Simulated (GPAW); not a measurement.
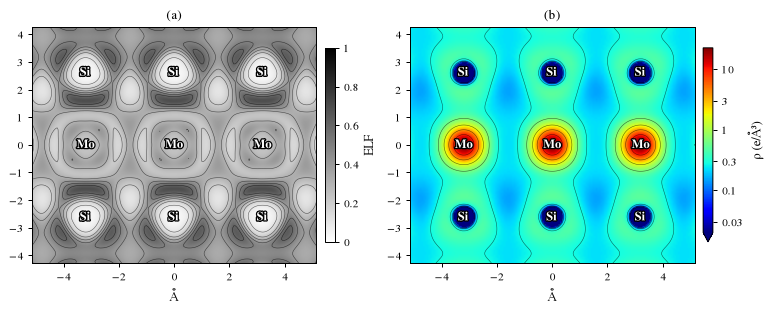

The picture shows: Si2Mo. (a) ELF; (b) valence pseudo-density on the (010) plane of the conventional cell.

Space group I4/mmm; computed pressure about 3 GPa in this cell.

Theory: Kohn-Sham DFT of a periodic cell, PBE, GPAW PAW data sets (gpaw-data 1.2.1) (GPAW).

Core electrons are frozen (PAW), and the valence fields are smoothed inside the atomic spheres.

**What does the map show?**

The plane passes through Mo and Si nuclei.
Si–Mo (2.62 Å): ρ at the midpoint is about 0.39 e/Å³; the ELF peaks at about 0.70 between the atoms.
Between the atoms the lowest density in this plane is 0.15 e/Å³.

Timing: the PBE single point behind this (3 atoms in its input) took 2.6 min of wall time on one thread of Intel Xeon 6975P-C (Granite Rapids). The host was shared, so the time is rough.
